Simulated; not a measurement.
# Relaxation around a Li interstitial in CaO

A Li interstitial in CaO, a crystal with space group Fm3̄m: neutral, in a supercell of 55 atoms whose total spin moment was set to 1 μB. The atoms were relaxed with r²SCAN.

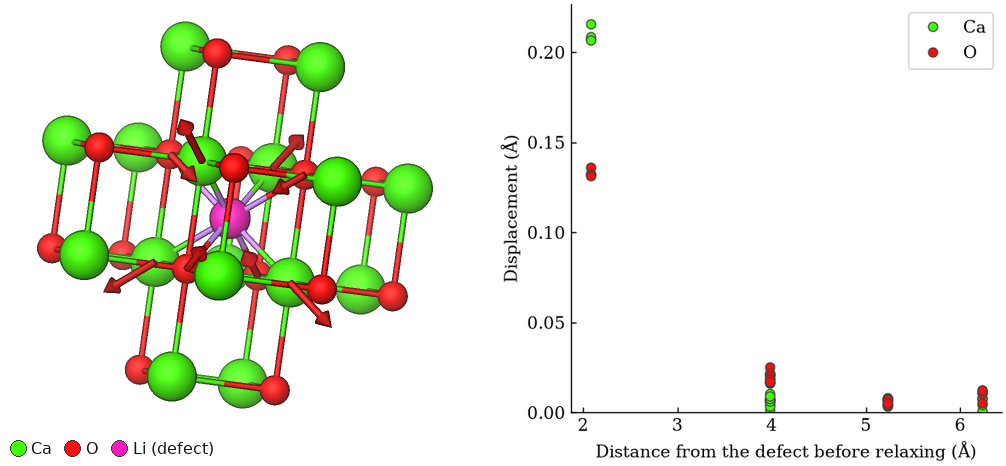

Left: the surroundings of the defect before relaxing, with arrows 7 times as long as the displacements. Right: how far each other atom moves.

The nearest neighbours of the Li atom are four O and four Ca. Some of them move toward it and others away: O from 2.08 Å to 1.94–1.95 Å; Ca from 2.08 Å to 2.28–2.29 Å. The largest displacement of another atom is 0.22 Å; beyond 5.1 Å, half the shortest distance between a defect and its periodic image, no atom moves by more than 0.02 Å.

Run time: 6.6 min on 4 threads of Arm Neoverse V1, shared host (relaxation of atoms, r2SCAN, spin-polarised, LiCa27O27, 55 atoms, k-mesh 1×1×1, cutoff 500 eV).
